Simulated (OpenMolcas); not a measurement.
# Run report: Pa⁴⁺, multiconfigurational calculation

System: Pa⁴⁺, among 8 point charges of −1 e at 2.55 Å, hexagonal bipyramid (D6h), axial distortion 0.88, whose field is part of the energies.
Method: state-averaged CASSCF, active space 1 electron in the shell 5f, basis ANO-RCC-VDZP, DKH2 scalar Hamiltonian, spin-orbit coupling by RASSI with atomic mean-field integrals (OpenMolcas).

### Summary

| quantity | value |
| --- | --- |
| outcome | converged |
| energy of the lowest spin-free term | −27182.29881 hartree |
| energy of the lowest spin-orbit level | −27182.31420 hartree |
| largest spread among components of a term | 0.0 cm⁻¹ |
| hardware | 1 CPU thread, shared host |
| wall time | 1.8 s |

### Remarks

To bear in mind: point charges have no covalency.

### Input
```
&GATEWAY
Coord
1

Pa 0.0 0.0 0.0
Basis=ANO-RCC-VDZP
Group=XYZ
NoMove
AngMom=0.0 0.0 0.0
AMFI
XField
4 Angstrom 0
2.550000 0.000000 0.000000 -1.000000
1.275000 2.208365 0.000000 -1.000000
1.275000 -2.208365 0.000000 -1.000000
0.000000 0.000000 2.244000 -1.000000
&SEWARD
&RASSCF
FileOrb=start.orb
Symmetry=2
Spin=2
nActEl=1 0 0
Inactive=21 22
Ras2=0 7
CIRoot=7 7 1
SDav=7
CIMx=300
Iter=120 100
PrWF=0.3
OrbListing=Nothing
MaxOrb=0
>>> COPY $Project.JobIph JOB001
&RASSI
NrOfJobIphs=1 7
1 2 3 4 5 6 7
IphNames
JOB001
EJob
SpinOrbit
DIPRint=1.0
SOCoupling=1000.0
Subsets=2
Property=9
'ANGMOM' 1 'ANGMOM' 2 'ANGMOM' 3 'MLTPL  1' 1 'MLTPL  1' 2 'MLTPL  1' 3
'AMFI' 1 'AMFI' 2 'AMFI' 3
SOProperty=3
'ANGMOM' 1 'ANGMOM' 2 'ANGMOM' 3
```

The file start.orb holds starting orbitals from an earlier step. A driver script formed the levels outside the program, from RASSI's spin-orbit matrix and the active-space energies, averaged over the components of each term or state.

Run as:
```bash
OMP_NUM_THREADS=1 MOLCAS_MEM=2252 MOLCAS_PROJECT=a pymolcas a.inp > a.log  # once for each step of the input, in one work folder
```

### The program's output (extracts)
```
--- SEWARD ---
Basis set label: PA.ANO-RCC...8S7P5D3F1G.

      Electronic valence basis set:
      ------------------
      Associated Effective Charge  91.000000 au
      Associated Actual Charge     91.000000 au
      Nuclear Model: Point charge

      Shell  nPrim  nBasis  Cartesian Spherical Contaminant
         s      27       8        X
         p      24       7        X
         d      18       5                 X
         f      14       3                 X
         g       6       1                 X
                  Relativistic Douglas-Kroll-Hess integrals:
                    - DKH order of Hamiltonian: 2
                    - DKH order of Properties : 0
                  Atomic mean-field integrals
--- RASSCF ---
Wave function specifications:
      -----------------------------

      Number of closed shell electrons          86
      Number of electrons in active shells       1
      Max number of holes in RAS1 space          0
      Max nr of electrons in RAS3 space          0
      Number of inactive orbitals               43
      Number of active orbitals                  7
      Number of secondary orbitals              34
      Spin quantum number                      0.5
      State symmetry                             2
Orbital specifications:
      -----------------------

      Symmetry species                           1   2
                                                ag  au
      Frozen orbitals                            0   0
      Inactive orbitals                         21  22
      Active orbitals                            0   7
      RAS1 orbitals                              0   0
      RAS2 orbitals                              0   7
      RAS3 orbitals                              0   0
      Secondary orbitals                        21  13
      Deleted orbitals                           0   0
      Number of basis functions                 42  42
      Number of CSFs                             7
      Number of root(s) required                 7
      Iter CI   SX   CI       RASSCF       Energy    max ROT     max BLB   max BLB  Level Ln srch  Step   QN
          iter iter root      energy       change     param      element    value   shift minimum  type update
 Nr of preliminary CI iterations:   1
      Total energies have been shifted. Add               -27000.00 au
        1   1    8    0  -182.20329246    0.00E+00  -1.54E-01*  21  31 2  2.09E-01*  0.23   0.00    SX    NO
        2   1    7    0  -182.29050535   -8.72E-02*  2.08E-02   19  32 1  5.68E-02*  0.36   0.00    SX    NO
        3   1    7    0  -182.29428077   -3.78E-03*  3.44E-03   20  30 2  1.27E-02*  0.34   0.00    SX    NO
        4   1    6    0  -182.29451308   -2.32E-04*  1.40E-03   20  30 2  2.64E-03*  0.35   0.00    SX    NO
        5   1    5    0  -182.29453174   -1.87E-05*  4.39E-04   22  32 2  1.09E-03*  0.35   1.20    QN   YES
        6   1    4    0  -182.29453406   -2.32E-06*  1.26E-04   22  26 2  3.03E-04*  0.35   1.09    QN   YES
        7   1    4    0  -182.29453416   -1.03E-07*  7.42E-05   22  26 2  1.22E-04*  0.35   1.59    LS   YES
        8   1    4    0  -182.29453418   -1.64E-08* -2.66E-05   22  32 2 -8.32E-05   0.35   1.00    QN   YES
        9   1    3    0  -182.29453419   -8.39E-09  -6.07E-06   22  32 2 -1.55E-05   0.35   1.20    QN   YES
      Convergence after  9 iterations
       10   1    3    0  -182.29453419   -2.76E-10  -6.07E-06   22  39 2  1.18E-06   0.35   1.20    QN   YES
      Natural orbitals and occupation numbers for root  1
      sym 2:   0.000000   1.000000   0.000000  -0.000000   0.000000  -0.000000   0.000000
      Natural orbitals and occupation numbers for root  2
      sym 2:  -0.000000  -0.000000  -0.000000  -0.000000  -0.000000   1.000000   0.000000
      Natural orbitals and occupation numbers for root  3
      sym 2:  -0.000000  -0.000000   1.000000  -0.000000  -0.000000  -0.000000  -0.000000
::    RASSCF root number  1 Total energy: -27182.29881443
::    RASSCF root number  2 Total energy: -27182.29881443
::    RASSCF root number  3 Total energy: -27182.29455042
::    RASSCF root number  4 Total energy: -27182.29455042
::    RASSCF root number  5 Total energy: -27182.29327609
::    RASSCF root number  6 Total energy: -27182.29133320
::    RASSCF root number  7 Total energy: -27182.29040033
--- RASSI ---
SPIN-FREE ENERGIES:
  (Shifted by EMIN (a.u.) =     -27182.2988144308)

 SF State       Relative EMIN(au)   Rel lowest level(eV)    D:o, cm**(-1)      L_eff

     1             0.0000000000        0.0000000000              0.0000         3.0
     2             0.0000000010        0.0000000270              0.0002         3.0
     3             0.0042640151        0.1160297631            935.8432         3.0
     4             0.0042640158        0.1160297803            935.8433         3.0
     5             0.0055383440        0.1507060168           1215.5260         3.0
     6             0.0074812287        0.2035746042           1641.9399         3.0
     7             0.0084140967        0.2289592343           1846.6808         3.0
     Dipole printing threshold changed to   1.00000000E+00
Eigenvalues of complex Hamiltonian:
   -----------------------------------
  (Shifted by EMIN (a.u.) =     -27182.2988144308)

 SO State       Relative EMIN(au)   Rel lowest level(eV)    D:o, cm**(-1)     J-value

     1            -0.0153878757        0.0000000000              0.0000         2.1
     2            -0.0153878757        0.0000000000              0.0000         2.1
     3            -0.0113630322        0.1095215729            883.3511         1.2
     4            -0.0113630322        0.1095215729            883.3511         1.2
     5            -0.0107687825        0.1256919310           1013.7738         2.5
     6            -0.0107687825        0.1256919310           1013.7738         2.5
     7             0.0134651218        0.7851300605           6332.5010         2.6
     8             0.0134651218        0.7851300605           6332.5010         2.6
     9             0.0156094852        0.8434811596           6803.1344         3.2
    10             0.0156094852        0.8434811596           6803.1344         3.2
    11             0.0191396582        0.9395420607           7577.9178         1.4
    12             0.0191396582        0.9395420607           7577.9178         1.4
    13             0.0192671265        0.9430106511           7605.8938         3.5
    14             0.0192671265        0.9430106511           7605.8938         3.5
Weights of the five most important spin-orbit-free states for each spin-orbit state.

 SO State  Total energy (au)           Spin-free states, spin, and weights
 -------------------------------------------------------------------------------------------------------
    1        -0.015388       1 0.5  0.3844    2 0.5  0.3844    3 0.5  0.1156    4 0.5  0.1156    6 0.5  0.0000
    2        -0.015388       1 0.5  0.3844    2 0.5  0.3844    3 0.5  0.1156    4 0.5  0.1156    6 0.5  0.0000
    3        -0.011363       5 0.5  0.4188    6 0.5  0.3692    2 0.5  0.1060    1 0.5  0.1060    4 0.5  0.0000
    4        -0.011363       5 0.5  0.4188    6 0.5  0.3692    2 0.5  0.1060    1 0.5  0.1060    4 0.5  0.0000
    5        -0.010769       7 0.5  0.3613    4 0.5  0.3193    3 0.5  0.3193    6 0.5  0.0000    5 0.5  0.0000
    6        -0.010769       7 0.5  0.3613    4 0.5  0.3193    3 0.5  0.3193    6 0.5  0.0000    5 0.5  0.0000
    7         0.013465       1 0.5  0.3921    2 0.5  0.3921    5 0.5  0.1459    6 0.5  0.0699    4 0.5  0.0000
    8         0.013465       1 0.5  0.3921    2 0.5  0.3921    5 0.5  0.1459    6 0.5  0.0699    4 0.5  0.0000
    9         0.015609       3 0.5  0.3844    4 0.5  0.3844    2 0.5  0.1156    1 0.5  0.1156    5 0.5  0.0000
   10         0.015609       3 0.5  0.3844    4 0.5  0.3844    2 0.5  0.1156    1 0.5  0.1156    5 0.5  0.0000
   11         0.019140       6 0.5  0.5609    5 0.5  0.4354    2 0.5  0.0019    1 0.5  0.0019    7 0.5  0.0000
   12         0.019140       6 0.5  0.5609    5 0.5  0.4354    2 0.5  0.0019    1 0.5  0.0019    7 0.5  0.0000
```

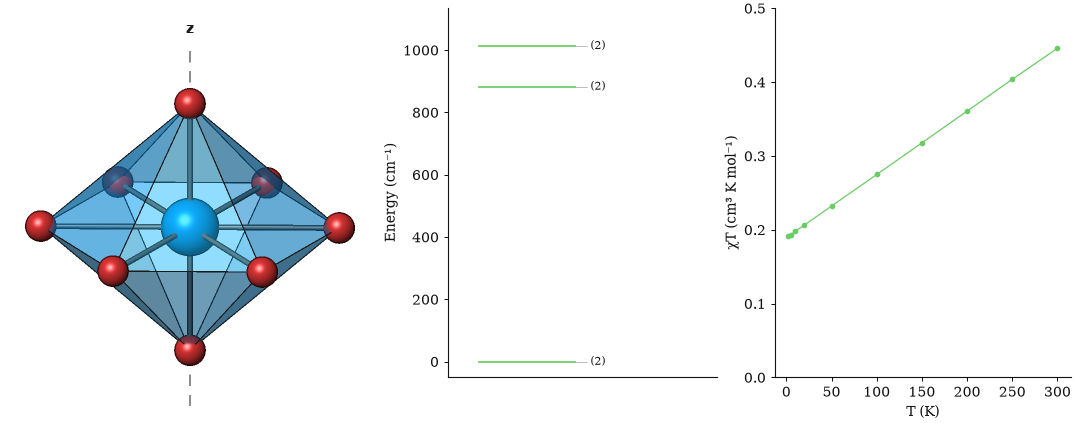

Figure 1. Pa⁴⁺ (5f) among 8 point charges of −1 e at 2.55 Å, arranged as: hexagonal bipyramid (D6h), axial distortion 0.88, with its levels and susceptibility. Labels give the representation in O, Td, D4 or D3 as the site allows (double group for half-integer spin) where it could be assigned and, in brackets, the degeneracy; spin-free states, where drawn, share the zero of the spin-orbit levels. Powder susceptibility by Van Vleck's formula. The ground level is a Kramers doublet, 100 % from states of spin multiplicity 2, effective J = 2.50, with |mJ| = 3/2 the largest share (100 %). Its principal g values are 0.00, 0.00 and 2.46, easy-axis. The next level lies at 883 cm⁻¹. The lowest J multiplet spreads over 1,010 cm⁻¹. χT is 0.191 cm³ K mol⁻¹ at 2 K and 0.446 at 300 K, an effective moment of 1.89 μB.
